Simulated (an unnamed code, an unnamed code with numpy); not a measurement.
# Carriers in La2O3, part 2 of 3

How do electrons and holes move in La2O3? Find the band edges, their curvature and the transport coefficients against doping.

unnamed code; DFT PBEsol, scalar-relativistic, plane waves, PAW; PAW set soft_1.

So far, gap on the ground-state mesh (eV): step 2 (a first look on a coarse mesh) 3.77; step 3 (relaxing cell and atoms, smearing width 0.02 eV) 3.78. The relaxed cell has a = 3.906, c = 6.040 Å (conventional setting).

**5. Bands over the whole zone**

A mesh of 12×12×8 points at fixed density shows where the extrema lie and feeds the interpolation.

input.yaml reads:

```yaml
crystal:
  lattice:
    - [3.9063772219, 0.0, 0.0]
    - [-1.953188611, 3.3830219109, 0.0]
    - [0.0, 0.0, 6.0400844777]
  atoms:
    - { symbol: La, position: [0.6666666667, 0.3333333333, 0.7546440693] }
    - { symbol: La, position: [0.3333333333, 0.6666666667, 0.2453559307] }
    - { symbol: O, position: [0.6666666667, 0.3333333333, 0.3539532044] }
    - { symbol: O, position: [0.3333333333, 0.6666666667, 0.6460467956] }
    - { symbol: O, position: [0.0, 0.0, 0.0] }
kpoints:
  mp_grid: { grid: [6, 6, 4] }
  band_path:
    path:
      - [[0.0, 0.0, 0.0], [0.5, 0.0, 0.0], [0.33333333, 0.33333333, 0.0], [0.0, 0.0, 0.0], [0.0, 0.0, 0.5], [0.5, 0.0, 0.5], [0.33333333, 0.33333333, 0.5], [0.0, 0.0, 0.5]]
      - [[0.5, 0.0, 0.5], [0.5, 0.0, 0.0]]
      - [[0.33333333, 0.33333333, 0.5], [0.33333333, 0.33333333, 0.0]]
    npoints: 8
hamiltonian:
  xc: pbesol
  pseudopotentials: { kind: paw, paw: { folder: soft_1 }, xc_functional: pbe }
scf:
  occupations: { method: gaussian, width: 0.01 }
  n_extra_bands: 11
output:
  eigenvalues: true
  boltztrap: { nscf_kmesh: [12, 12, 8] }
basis:
  ecutwfc: 600.0
checkpoint:
  read: start.run
  write: ck
  compress: false
  write_wavefunctions: false
  write_every: 100000
```

Command:

```console
$ dft run input.yaml --threads 4 --pin off --max-ram 16384MiB --backend cpu --events-out ev --progress --plain --runs-dir out
```

Numbers of over 12 decimals in the logs are rounded to 6 here.

What it wrote:

```text
Warning: checkpoint.read: basis.xc_grid differs: saved 2, current 1 (points along each axis for each point of the dense box; where the key is left out runs that use forces, runs that use the stress, dielectric runs by a finite field, finite-displacement phonons, runs of phonons.displacement_patterns under a GGA or a meta-GGA, phonons by method: dfpt, dielectric runs by the response, runs on support functions, runs on [...]
[...]
Crystal: 5 atoms, lattice volume = 79.822 Å³
Basis set: ecut = 600 eV, 2659 PW (Γ)
Bands: 31, of which v1, the nominal top of the filled ones, is band 20 counted from 1 (19 counted from 0)
Symmetry: 12 space group operations
[...]
k-points: 24 of 144
[...]
SCF iter   2: F=-14015.136225 eV  HF=-14015.136225 eV  |F-HF|=2.91e-11  |Δ(HF+E_count)|=   1.58e-8  Δρ=4.55e-7  dr2=1.15e-10  ethr=1.00e-12  ⟨swp⟩=6.3  Hψ=2830  notcnv=0
SCF 1 converged in 2 iterations: F = -14015.136225 eV  dr2 = 1.15e-10
[...]
NSCF: frozen V_eff on 75 k-points
[...]
SCF converged after 2 iterations
Free energy (F): -14015.136225 eV
[...]
Internal energy: -14015.136225 eV  (E = F + TS)
E sigma→0 (E₀):  -14015.136225 eV
Fermi energy:    11.706833 eV
[...]
--- Band table (eV; the first three rows and the last of 24) ---
  k-point 0: bands = [... 16 lower, 8.0541, 9.3838, 9.3838, 9.6605, 14.0756, 14.3617, 14.3617, 15.0307, ... 7 higher]
  k-point 1: bands = [... 16 lower, 8.4562, 9.3438, 9.4364, 9.4364, 14.2368, 14.4447, 14.4447, 15.0589, ... 7 higher]
  k-point 2: bands = [... 16 lower, 8.7473, 8.9498, 9.4971, 9.4971, 14.5009, 14.5226, 14.5226, 14.8258, ... 7 higher]
  k-point 23: bands = [... 16 lower, 9.2267, 9.5269, 9.5269, 9.6045, 14.0241, 14.6581, 14.7719, 14.7719, ... 7 higher]
```

Run time: 7.8 s. Hardware: 4 threads of Arm Neoverse V2, shared host; peak memory 0.53 GiB; 30 s of CPU time.

Electronic bands along the path, in eV, zero at the Fermi level of the run; v1 is the highest filled band, c1 the lowest empty one:

```tsv
point	v4	v3	v2	v1	c1	c2	c3	c4
Γ	-3.65	-2.32	-2.32	-2.05	2.37	2.65	2.65	3.32
M	-2.65	-2.56	-2.31	-2.21	1.91	2.82	3.33	3.34
K	-2.77	-2.77	-2.75	-1.97	1.89	2.85	2.85	3.15
Γ	-3.65	-2.32	-2.32	-2.05	2.37	2.65	2.65	3.32
A	-2.96	-2.76	-2.21	-2.21	2.79	2.82	2.82	3.12
L	-2.86	-2.66	-2.26	-1.89	2.51	2.72	3.20	3.35
H	-2.48	-2.18	-2.18	-2.10	2.32	2.95	3.06	3.06
A	-2.96	-2.76	-2.21	-2.21	2.79	2.82	2.82	3.12
jump to L	-2.86	-2.66	-2.26	-1.89	2.51	2.72	3.20	3.35
M	-2.65	-2.56	-2.31	-2.21	1.91	2.82	3.33	3.34
jump to H	-2.48	-2.18	-2.18	-2.10	2.32	2.95	3.06	3.06
K	-2.77	-2.77	-2.75	-1.97	1.89	2.85	2.85	3.15
```

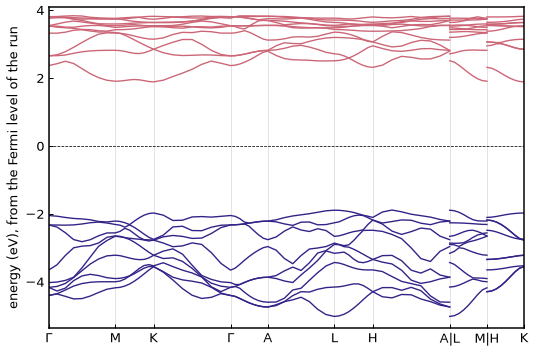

Electronic bands along the path; lines of filled and empty bands in two colours.

The path shows an indirect gap of 3.77 eV (valence top between H and A, conduction bottom at K). The least direct gap is 3.86 eV.

**6. Search between mesh points**

An extremum need not lie on a mesh point. Small steps around each candidate give slope and curvature, and a Newton step moves towards the true extremum.

input.yaml, the sections that differ from step 5:

```yaml
kpoints:
  mp_grid: { grid: [6, 6, 4] }
output:
  eigenvalues: true
  eigenstates:
    kpoints:
      - [0.25, 0.25, -0.5]
      - [0.290421384, 0.229789308, -0.5]
      - [0.25, 0.285005946, -0.5]
      - [0.25, 0.25, -0.4375]
      - [0.278582235, 0.260461824, -0.5]
      - [0.278582235, 0.210955941, -0.5]
      - [0.278582235, 0.235708882, -0.455805826]
      - [0.278582235, 0.235708882, -0.544194174]
      - [0.25, 0.274752942, -0.455805826]
      - [0.25, 0.274752942, -0.544194174]
      - [0.209578616, 0.270210692, -0.5]
      - [0.25, 0.214994054, -0.5]
      - [0.25, 0.25, -0.5625]
      - [0.221417765, 0.239538176, -0.5]
      - [0.221417765, 0.289044059, -0.5]
      - [0.221417765, 0.264291118, -0.544194174]
      - [0.221417765, 0.264291118, -0.455805826]
      - [0.25, 0.225247058, -0.544194174]
      - [0.25, 0.225247058, -0.455805826]
# crystal, hamiltonian, scf, basis, checkpoint: as in step 5
```

What it wrote:

```text
[...]
Crystal: 5 atoms, lattice volume = 79.822 Å³
Basis set: ecut = 600 eV, 2659 PW (Γ)
Bands: 31, of which v1, the nominal top of the filled ones, is band 20 counted from 1 (19 counted from 0)
Symmetry: 12 space group operations
[...]
k-points: 24 of 144
[...]
SCF iter   2: F=-14015.136225 eV  HF=-14015.136225 eV  |F-HF|=2.91e-11  |Δ(HF+E_count)|=   1.58e-8  Δρ=4.55e-7  dr2=1.15e-10  ethr=1.00e-12  ⟨swp⟩=6.3  Hψ=2830  notcnv=0
SCF 1 converged in 2 iterations: F = -14015.136225 eV  dr2 = 1.15e-10
[...]
SCF converged after 2 iterations
Free energy (F): -14015.136225 eV
[...]
Internal energy: -14015.136225 eV  (E = F + TS)
E sigma→0 (E₀):  -14015.136225 eV
Fermi energy:    11.706833 eV
[...]
--- Band table (eV; the first three rows and the last of 24) ---
  k-point 0: bands = [... 16 lower, 8.0541, 9.3838, 9.3838, 9.6605, 14.0756, 14.3617, 14.3617, 15.0307, ... 7 higher]
  k-point 1: bands = [... 16 lower, 8.4562, 9.3438, 9.4364, 9.4364, 14.2368, 14.4447, 14.4447, 15.0589, ... 7 higher]
  k-point 2: bands = [... 16 lower, 8.7473, 8.9498, 9.4971, 9.4971, 14.5009, 14.5226, 14.5226, 14.8258, ... 7 higher]
  k-point 23: bands = [... 16 lower, 9.2267, 9.5269, 9.5269, 9.6045, 14.0241, 14.6581, 14.7719, 14.7719, ... 7 higher]
```

Run time: 2.2 s. Hardware: 4 threads; peak memory 0.45 GiB; 7.8 s of CPU time.

**7. Search between mesh points**

input.yaml, the sections that differ from step 6:

```yaml
output:
  eigenvalues: true
  eigenstates:
    kpoints:
      - [0.252865839, 0.252865839, -0.5]
      - [0.266339634, 0.246128942, -0.5]
      - [0.252865839, 0.264534488, -0.5]
      - [0.252865839, 0.252865839, -0.479166667]
      - [0.262393251, 0.256353114, -0.5]
      - [0.262393251, 0.239851153, -0.5]
      - [0.262393251, 0.248102133, -0.485268609]
      - [0.262393251, 0.248102133, -0.514731391]
      - [0.252865839, 0.26111682, -0.485268609]
      - [0.252865839, 0.26111682, -0.514731391]
      - [0.239392044, 0.259602737, -0.5]
      - [0.252865839, 0.241197191, -0.5]
      - [0.252865839, 0.252865839, -0.520833333]
      - [0.243338428, 0.249378564, -0.5]
      - [0.243338428, 0.265880526, -0.5]
      - [0.243338428, 0.257629545, -0.514731391]
      - [0.243338428, 0.257629545, -0.485268609]
      - [0.252865839, 0.244614859, -0.514731391]
      - [0.252865839, 0.244614859, -0.485268609]
# crystal, kpoints, hamiltonian, scf, basis, checkpoint: as in step 6
```

What it wrote:

```text
[...]
Crystal: 5 atoms, lattice volume = 79.822 Å³
Basis set: ecut = 600 eV, 2659 PW (Γ)
Bands: 31, of which v1, the nominal top of the filled ones, is band 20 counted from 1 (19 counted from 0)
Symmetry: 12 space group operations
[...]
k-points: 24 of 144
[...]
--- Band table (eV; the first three rows and the last of 24) ---
  k-point 0: bands = [... 16 lower, 8.0541, 9.3838, 9.3838, 9.6605, 14.0756, 14.3617, 14.3617, 15.0307, ... 7 higher]
  k-point 1: bands = [... 16 lower, 8.4562, 9.3438, 9.4364, 9.4364, 14.2368, 14.4447, 14.4447, 15.0589, ... 7 higher]
  k-point 2: bands = [... 16 lower, 8.7473, 8.9498, 9.4971, 9.4971, 14.5009, 14.5226, 14.5226, 14.8258, ... 7 higher]
  k-point 23: bands = [... 16 lower, 9.2267, 9.5269, 9.5269, 9.6045, 14.0241, 14.6581, 14.7719, 14.7719, ... 7 higher]
[key lines of the parts left out:]
SCF converged after 2 iterations
Free energy (F): -14015.136225 eV
Fermi energy:    11.706833 eV
```

Elapsed: 2.3 s, on 4 threads; peak memory 0.44 GiB; 8 s of CPU time.

**8. Curvature at the band edges**

The curvature is taken from levels at small steps around each extremum, in 13 directions and at two step lengths.

input.yaml, the sections that differ from step 7:

```yaml
output:
  eigenvalues: true
  eigenstates:
    kpoints:
      - [0.333333333, 0.333333333, 0.0]
      - [0.338307087, 0.330846456, 0.0]
      - [0.333333333, 0.337640731, 0.0]
      - [0.333333333, 0.333333333, 0.007690474]
      - [0.336850308, 0.334620636, 0.0]
      - [0.336850308, 0.328529056, 0.0]
      - [0.336850308, 0.331574846, 0.005437987]
      - [0.336850308, 0.331574846, -0.005437987]
      [... 257 more points cut here ...]
# crystal, kpoints, hamiltonian, scf, basis, checkpoint: as in step 7
```

What it wrote:

```text
[...]
Crystal: 5 atoms, lattice volume = 79.822 Å³
Basis set: ecut = 600 eV, 2659 PW (Γ)
Bands: 31, of which v1, the nominal top of the filled ones, is band 20 counted from 1 (19 counted from 0)
Symmetry: 12 space group operations
[...]
k-points: 24 of 144
[...]
SCF iter   2: F=-14015.136225 eV  HF=-14015.136225 eV  |F-HF|=2.91e-11  |Δ(HF+E_count)|=   1.58e-8  Δρ=4.55e-7  dr2=1.15e-10  ethr=1.00e-12  ⟨swp⟩=6.3  Hψ=2830  notcnv=0
SCF 1 converged in 2 iterations: F = -14015.136225 eV  dr2 = 1.15e-10
[...]
SCF converged after 2 iterations
Free energy (F): -14015.136225 eV
[...]
Internal energy: -14015.136225 eV  (E = F + TS)
E sigma→0 (E₀):  -14015.136225 eV
Fermi energy:    11.706833 eV
[...]
--- Band table (eV; the first three rows and the last of 24) ---
  k-point 0: bands = [... 16 lower, 8.0541, 9.3838, 9.3838, 9.6605, 14.0756, 14.3617, 14.3617, 15.0307, ... 7 higher]
  k-point 1: bands = [... 16 lower, 8.4562, 9.3438, 9.4364, 9.4364, 14.2368, 14.4447, 14.4447, 15.0589, ... 7 higher]
  k-point 2: bands = [... 16 lower, 8.7473, 8.9498, 9.4971, 9.4971, 14.5009, 14.5226, 14.5226, 14.8258, ... 7 higher]
  k-point 23: bands = [... 16 lower, 9.2267, 9.5269, 9.5269, 9.6045, 14.0241, 14.6581, 14.7719, 14.7719, ... 7 higher]
```

It took 12 s on 4 threads; peak memory 0.74 GiB; 45 s of CPU time.

This step gave:

```
gap                             : 3.772 eV
least direct gap at the extrema : 3.860 eV
```

Principal masses from central differences at 0.008 and 0.03 1/Å; none where several bands meet, where no mass tensor could be fitted or where the gap at the point is too small for a parabola. Band extrema:

```tsv
band	point	k1	k2	k3	valleys in the zone	degeneracy	E - E_VBM (eV)	direct gap there (eV)	m1 (m_e)	m2 (m_e)	m3 (m_e)	DOS mass of one valley (m_e)	conductivity mass (m_e)	non-parabolicity (1/eV)
conduction	K	0.3333	0.3333	0	2	1	3.772	3.86	1.32	1.35	1.35	1.34	1.34	-
conduction	M	0	-0.5	0	3	1	3.791	4.116	0.671	2.66	3.74	1.88	1.41	-
conduction	Γ	0	0	0	1	1	4.252	4.415	0.82	0.82	1.24	0.942	0.925	-
valence	(0.25,0.25,-0.5)	0.2535	0.2535	-0.5	6	1	0	4.408	1.08	1.3	4.12	1.79	1.55	-
valence	L	0	-0.5	-0.5	3	1	-0.0058	4.4	1.02	2.62	3.94	2.19	1.86	-
```

Cartesian directions of the cell. Directional masses, by row:

```tsv
band	point	branch from the edge	offset from the edge (eV)	m along 100 (m_e)	m along 010 (m_e)	m along 001 (m_e)	m along 110 (m_e)	m along 101 (m_e)	m along 011 (m_e)	m along 111 (m_e)
conduction	K	1	0	1.35	1.35	1.32	1.35	1.33	1.33	1.34
conduction	M	1	0	2.66	1.73	0.849	2.09	1.29	2.89	2.81
conduction	Γ	1	0	0.819	0.819	1.24	0.819	0.989	0.989	0.925
valence	(0.25,0.25,-0.5)	1	0	2.24	1.31	1.37	1.13	2.17	1.22	1.26
valence	L	1	0	3.92	2.61	1.02	3.16	1.63	1.48	1.87
```

The refined gap is 3.772 eV, 6 meV under the value on the ground-state mesh, which misses an extremum. Spin–orbit coupling is left out, and with these heavy atoms it can move the edges and change the masses.

**9. Boltzmann transport at constant relaxation time**

Boltzmann transport with one relaxation time: doping only moves the chemical potential, and τ drops out of the Seebeck and Hall coefficients.

This step: DFT PBEsol, scalar-relativistic, plane waves, PAW; PAW set soft_1 (unnamed code with numpy post-processing).

Numbers from this step:

```yaml
hole_density_of_states_mass_at_300_k: 8.92 m_e, all valleys
electron_density_of_states_mass_at_300_k: 4.04 m_e, all valleys; rough where light
gap_used: 3.772 eV
```

(Part 2 of 3 ends here.)

[Launcher and loader lines and one remark on files are left out of these logs.]

[Logs are printed without paths, hosts, clocks, repeated set-up lines and the standing remarks that a program may print on its own settings, such as how far it seeks lower states.]

[Hosts, paths, dates, database ids (printed as entryN), source tags and the programs' standing remarks are cut or masked in the printed files.]
